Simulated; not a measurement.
**C₂H₉AlO₂: a spread of methods and bases**

Aim: run C₂H₉AlO₂ under a spread of inputs, and see what each costs and gives.

Method: the settings change from run to run; program: unnamed code, Gaussian basis.

## 1. The molecule

The geometry comes from an earlier relaxation with PBE0-D4 in a triple-zeta def2 set; it is a stationary point, not always the lowest conformer.

SMILES `[CH3][Al-]([CH3])([OH])[OH2+]`, 14 atoms, charge 0, spin multiplicity 1.

Atoms are counted from 1 here; the program's logs count them from 0.

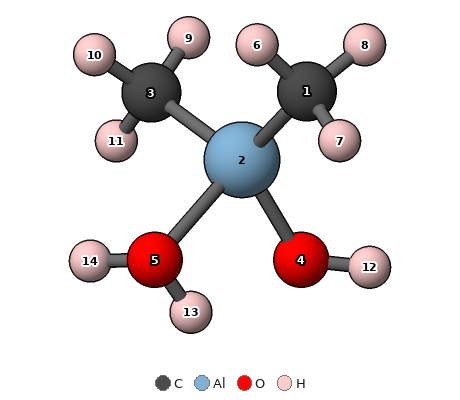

The structure; carbon dark grey, aluminium light blue, oxygen red, hydrogen pink; atoms are numbered from 1 in the order of the file.

## 2. PBE0/6-31G

This run has D4 dispersion.

in.yaml reads:

```yaml
crystal:
  periodic: [false, false, false]
  atoms:
    - {symbol: C, position_ang: [-1.416206, 1.337214, 0.199922]}
    - {symbol: Al, position_ang: [-0.185047, -0.176284, 0.022124]}
    - {symbol: C, position_ang: [1.297361, -0.426522, 1.286017]}
    - {symbol: O, position_ang: [-0.802073, -1.629604, -0.739356]}
    - {symbol: O, position_ang: [0.823050, 0.056111, -1.711896]}
    - {symbol: H, position_ang: [-0.884248, 2.271459, 0.407793]}
    - {symbol: H, position_ang: [-2.014640, 1.496744, -0.702569]}
    - {symbol: H, position_ang: [-2.118904, 1.188842, 1.027415]}
    - {symbol: H, position_ang: [0.919228, -0.638601, 2.292078]}
    - {symbol: H, position_ang: [1.926872, 0.465762, 1.379310]}
    - {symbol: H, position_ang: [1.947870, -1.266310, 1.018342]}
    - {symbol: H, position_ang: [-1.723783, -1.876704, -0.731680]}
    - {symbol: H, position_ang: [0.442240, -0.764517, -2.079002]}
    - {symbol: H, position_ang: [1.775380, -0.066890, -1.639700]}
basis:
  gaussian: {orbitals: 6-31G}
hamiltonian: {xc: {name: PBE0}, dispersion: d4}
```

Run with:

```bash
$ dft run in.yaml --threads 4 --pin off --events-out ev --progress --plain --max-ram 10444MiB
```

The program printed:

```text
Functional definition: PBE0
  name "PBE0"
  cite "Adamo & Barone, J. Chem. Phys. 110, 6158 (1999) doi:10.1063/1.478522"
  cite "Perdew, Burke & Ernzerhof, Phys. Rev. Lett. 77, 3865 (1996) doi:10.1103/PhysRevLett.77.3865"
  parent pbe
  parameter a = 0.25
  parameter kappa = 0.804
  parameter beta = 0.06672455060314922
  exchange = (1 - a)*pbe_x(kappa = kappa, mu = beta*pi^2/3) + a*exact_x
  correlation = pbe_c(beta = beta)
830 factors; integrals over basis functions are off by at most 2.8e-4 eV
mean field evaluation 1: about -12887.8684 eV, gradient 8.1e1 eV
mean field evaluation 2: about -12879.4747 eV, gradient 1.0e2 eV
mean field evaluation 4: about -12901.1839 eV, gradient 2.9e0 eV
mean field evaluation 8: about -12901.4364 eV, gradient 1.4e-1 eV
mean field evaluation 16: about -12901.4365 eV, gradient 2.9e-5 eV
mean field -12901.43648166 eV, -474.1190457932 hartree, gradient 2.9e-5 eV, S^2 0.000000; 0 other end points of the search recorded, 0 dependent functions left out
reference -12901.43651539 eV, -474.1190470330 hartree; 25, 25 occupied and 42, 42 virtual orbitals, 830 factors
Total energy: -12901.64279054 eV, -474.1266275048 hartree
```

Wall time 0.85 s (4 threads of Arm Neoverse V2, shared host).

## 3. B2PLYP/aug-cc-pVDZ

Options: a point charge of 0.50 e beside it.

in.yaml, as its differences from that of step 2:

```diff
@@ -18,3 +18,4 @@
 basis:
-  gaussian: {orbitals: 6-31G}
-hamiltonian: {xc: {name: PBE0}, dispersion: d4}
+  gaussian: {orbitals: aug-cc-pVDZ, point_charges: [{charge: 0.50, position_ang: [6.286, 0.323, -0.528]}]}
+hamiltonian: {xc: {name: B2PLYP}}
+output: {forces: true}
```

Launched as before.

The program printed, cut to the lines that bear on the results:

```text
Functional definition: B2PLYP
  name "B2PLYP"
  cite "Grimme, J. Chem. Phys. 124, 034108 (2006) doi:10.1063/1.2148954"
  cite "Becke, Phys. Rev. A 38, 3098 (1988) doi:10.1103/PhysRevA.38.3098"
  cite "Lee, Yang & Parr, Phys. Rev. B 37, 785 (1988) doi:10.1103/PhysRevB.37.785"
[...]
1938 factors; integrals over basis functions are off by at most 9.8e-4 eV
[...]
mean field -12898.97213420 eV, -474.0284826946 hartree, gradient 5.5e-6 eV, S^2 0.000000; 0 other end points of the search recorded, 0 dependent functions left out
9 core orbitals not correlated: weight in the atoms' cores, before any rotation towards them, 1.000 or more for the frozen orbitals, at most 0.000 for the correlated occupied ones
reference -12898.97237278 eV, -474.0284914623 hartree; 16, 16 occupied and 175, 175 virtual orbitals, 1938 factors
second order -26.66593440 eV of doubles, -0.00000000 eV of singles
[...]
Atom 4 at     0.823050     0.056111    -1.711896 Å, force     0.058388     0.210421    -0.124514 eV/Å
Atom 5 at    -0.884248     2.271459     0.407793 Å, force     0.092678     0.218414     0.049802 eV/Å
Atom 6 at    -2.014640     1.496744    -0.702569 Å, force    -0.120901     0.028293    -0.179752 eV/Å
Atom 7 at    -2.118904     1.188842     1.027415 Å, force    -0.143528    -0.028411     0.172073 eV/Å
Atom 8 at     0.919228    -0.638601     2.292078 Å, force    -0.060166    -0.039099     0.205232 eV/Å
Atom 9 at     1.926872     0.465762     1.379310 Å, force     0.138586     0.232102     0.038971 eV/Å
Atom 10 at     1.947870    -1.266310     1.018342 Å, force     0.145396    -0.218405    -0.054734 eV/Å
Atom 11 at    -1.723783    -1.876704    -0.731680 Å, force    -0.237879    -0.091294    -0.024713 eV/Å
Atom 12 at     0.442240    -0.764517    -2.079002 Å, force    -0.030554    -0.161568    -0.127245 eV/Å
Atom 13 at     1.775380    -0.066890    -1.639700 Å, force     0.064309    -0.079713    -0.059086 eV/Å
Dipole moment:     0.142316    -0.061041    -0.401293 e Å
```

It took 15 s on 4 threads of Arm Neoverse V2, shared host; peak memory 0.77 GiB.

Largest force 0.719 eV/Å, dipole 2.07 D.

## 4. wPBEh/ANO-RCC-VTZP

in.yaml, as its differences from that of step 3:

```diff
@@ -18,4 +18,4 @@
 basis:
-  gaussian: {orbitals: aug-cc-pVDZ, point_charges: [{charge: 0.50, position_ang: [6.286, 0.323, -0.528]}]}
-hamiltonian: {xc: {name: B2PLYP}}
+  gaussian: {orbitals: ANO-RCC-VTZP}
+hamiltonian: {xc: {name: wPBEh}}
 output: {forces: true}
```

Same command.

The program printed, cut to the lines that bear on the results:

```text
Functional definition: wPBEh
  name "wPBEh"
  cite "Heyd, Scuseria & Ernzerhof, J. Chem. Phys. 118, 8207 (2003) doi:10.1063/1.1564060"
  cite "Krukau, Vydrov, Izmaylov & Scuseria, J. Chem. Phys. 125, 224106 (2006) doi:10.1063/1.2404663"
  cite "Heyd & Scuseria, J. Chem. Phys. 120, 7274 (2004) doi:10.1063/1.1668634"
  cite "Ernzerhof & Perdew, J. Chem. Phys. 109, 3313 (1998) doi:10.1063/1.476928"
  cite "Perdew, Burke & Ernzerhof, Phys. Rev. Lett. 77, 3865 (1996) doi:10.1103/PhysRevLett.77.3865"
  parent pbe
[...]
1804 factors; their error is unknown
160 factors; integrals over basis functions are off by at most 7.6e-7 eV
[...]
mean field -12924.46851852 eV, -474.9654575362 hartree, gradient 2.8e-5 eV, S^2 0.000000; 0 other end points of the search recorded, 0 dependent functions left out
[...]
Atom 4 at     0.823050     0.056111    -1.711896 Å, force     0.055966    -0.101251    -0.030987 eV/Å
Atom 5 at    -0.884248     2.271459     0.407793 Å, force    -0.021437    -0.029016    -0.006709 eV/Å
Atom 6 at    -2.014640     1.496744    -0.702569 Å, force     0.015522    -0.001764     0.032769 eV/Å
Atom 7 at    -2.118904     1.188842     1.027415 Å, force     0.021493     0.007796    -0.028242 eV/Å
Atom 8 at     0.919228    -0.638601     2.292078 Å, force     0.017317     0.006138    -0.031598 eV/Å
Atom 9 at     1.926872     0.465762     1.379310 Å, force    -0.020167    -0.031256    -0.002084 eV/Å
Atom 10 at     1.947870    -1.266310     1.018342 Å, force    -0.016655     0.026794     0.012585 eV/Å
Atom 11 at    -1.723783    -1.876704    -0.731680 Å, force     0.075077     0.000588    -0.011686 eV/Å
Atom 12 at     0.442240    -0.764517    -2.079002 Å, force     0.067429     0.085288     0.020825 eV/Å
Atom 13 at     1.775380    -0.066890    -1.639700 Å, force    -0.096928     0.007368    -0.033865 eV/Å
Dipole moment:     0.258996    -0.055107    -0.405452 e Å
```

Wall time 14 s (4 threads of Arm Neoverse V2, shared host); peak memory 1.3 GiB.

Largest force 0.157 eV/Å, dipole 2.33 D.

## 5. HSE06/x2c-TZVPPall

Options: atoms shaken by 0.15 Å, finite nuclei, high accuracy.

in.yaml reads:

```yaml
crystal:
  periodic: [false, false, false]
  atoms:
    - {symbol: C, position_ang: [-1.138508, 1.241714, 0.249790]}
    - {symbol: Al, position_ang: [-0.102250, -0.116472, 0.034656]}
    - {symbol: C, position_ang: [1.441075, -0.337296, 1.419483]}
    - {symbol: O, position_ang: [-0.901868, -1.664707, -0.770274]}
    - {symbol: O, position_ang: [0.521899, 0.219753, -1.751814]}
    - {symbol: H, position_ang: [-0.938327, 2.213987, 0.511538]}
    - {symbol: H, position_ang: [-1.919048, 1.214493, -0.775197]}
    - {symbol: H, position_ang: [-2.251253, 1.163831, 0.866783]}
    - {symbol: H, position_ang: [0.919102, -0.437132, 2.095420]}
    - {symbol: H, position_ang: [2.106206, 0.354206, 1.456997]}
    - {symbol: H, position_ang: [1.810912, -1.080045, 1.138452]}
    - {symbol: H, position_ang: [-1.764617, -1.727738, -0.661183]}
    - {symbol: H, position_ang: [0.306899, -0.776418, -1.913936]}
    - {symbol: H, position_ang: [1.683189, -0.154217, -1.693438]}
basis:
  gaussian: {orbitals: x2c-TZVPPall, nuclear_model: gaussian}
hamiltonian: {xc: {name: HSE06}}
accuracy: high
```

Launched as before.

The program printed, cut to the lines that bear on the results:

```text
Functional definition: HSE06
  name "HSE06"
  cite "Heyd, Scuseria & Ernzerhof, J. Chem. Phys. 118, 8207 (2003) doi:10.1063/1.1564060"
  cite "Krukau, Vydrov, Izmaylov & Scuseria, J. Chem. Phys. 125, 224106 (2006) doi:10.1063/1.2404663"
  cite "Heyd & Scuseria, J. Chem. Phys. 120, 7274 (2004) doi:10.1063/1.1668634"
  cite "Ernzerhof & Perdew, J. Chem. Phys. 109, 3313 (1998) doi:10.1063/1.476928"
  cite "Perdew, Burke & Ernzerhof, Phys. Rev. Lett. 77, 3865 (1996) doi:10.1103/PhysRevLett.77.3865"
  parent pbe
[...]
  # The whole range is PBE's own exchange, as in plane waves. The composition of these papers is wPBEh.
[...]
5223 factors; integrals over basis functions are off by at most 3.4e-8 eV
128 factors; integrals over basis functions are off by at most 1.5e-9 eV
[...]
mean field -12915.64348518 eV, -474.6411435427 hartree, gradient 9.8e-8 eV, S^2 0.000000; 0 other end points of the search recorded, 0 dependent functions left out
reference -12915.64349000 eV, -474.6411437198 hartree; 25, 25 occupied and 267, 267 virtual orbitals, 5223 factors
Total energy: -12915.64349000 eV, -474.6411437198 hartree
Relativity: scalar
```

Wall time 22 s (4 threads of Arm Neoverse V2, shared host); peak memory 2.7 GiB.

## 6. wB97/6-31G

Set apart from the defaults: density fitting with cc-pVTZ-jkfit, a point charge of 2.00 e beside it.

in.yaml reads:

```yaml
crystal:
  periodic: [false, false, false]
  atoms:
    - {symbol: C, position_ang: [-1.416206, 1.337214, 0.199922]}
    - {symbol: Al, position_ang: [-0.185047, -0.176284, 0.022124]}
    - {symbol: C, position_ang: [1.297361, -0.426522, 1.286017]}
    - {symbol: O, position_ang: [-0.802073, -1.629604, -0.739356]}
    - {symbol: O, position_ang: [0.823050, 0.056111, -1.711896]}
    - {symbol: H, position_ang: [-0.884248, 2.271459, 0.407793]}
    - {symbol: H, position_ang: [-2.014640, 1.496744, -0.702569]}
    - {symbol: H, position_ang: [-2.118904, 1.188842, 1.027415]}
    - {symbol: H, position_ang: [0.919228, -0.638601, 2.292078]}
    - {symbol: H, position_ang: [1.926872, 0.465762, 1.379310]}
    - {symbol: H, position_ang: [1.947870, -1.266310, 1.018342]}
    - {symbol: H, position_ang: [-1.723783, -1.876704, -0.731680]}
    - {symbol: H, position_ang: [0.442240, -0.764517, -2.079002]}
    - {symbol: H, position_ang: [1.775380, -0.066890, -1.639700]}
basis:
  gaussian: {orbitals: 6-31G, fitting: {mean_field: cc-pVTZ-jkfit}, point_charges: [{charge: 2.00, position_ang: [5.831, -0.836, -0.452]}]}
hamiltonian: {xc: {name: wB97}}
```

Same command.

The program printed, cut to the lines that bear on the results:

```text
Functional definition: wB97
  name "wB97"
  cite "Chai & Head-Gordon, J. Chem. Phys. 128, 084106 (2008) doi:10.1063/1.2834918"
  cite "Becke, J. Chem. Phys. 107, 8554 (1997) doi:10.1063/1.475007"
[...]
  # The coefficients of nought are those of the uniform gas.
[...]
      + integral(e_c_pw_opposite_spin*poly(b97_u_opposite, 1, cos1, cos2, cos3, cos4))
707 factors; integrals over basis functions are off by at most 2.8e-3 eV
707 factors; integrals over basis functions are off by at most 6.3e-7 eV
[...]
mean field -12910.10982562 eV, -474.4377853047 hartree, gradient 5.9e-5 eV, S^2 0.000000; 0 other end points of the search recorded, 0 dependent functions left out
reference -12910.10981351 eV, -474.4377848597 hartree; 25, 25 occupied and 42, 42 virtual orbitals, 707 factors
Total energy: -12910.10981351 eV, -474.4377848597 hartree
```

Wall time 1.6 s (4 threads of Arm Neoverse V2, shared host).

[end of part 1 of 2]
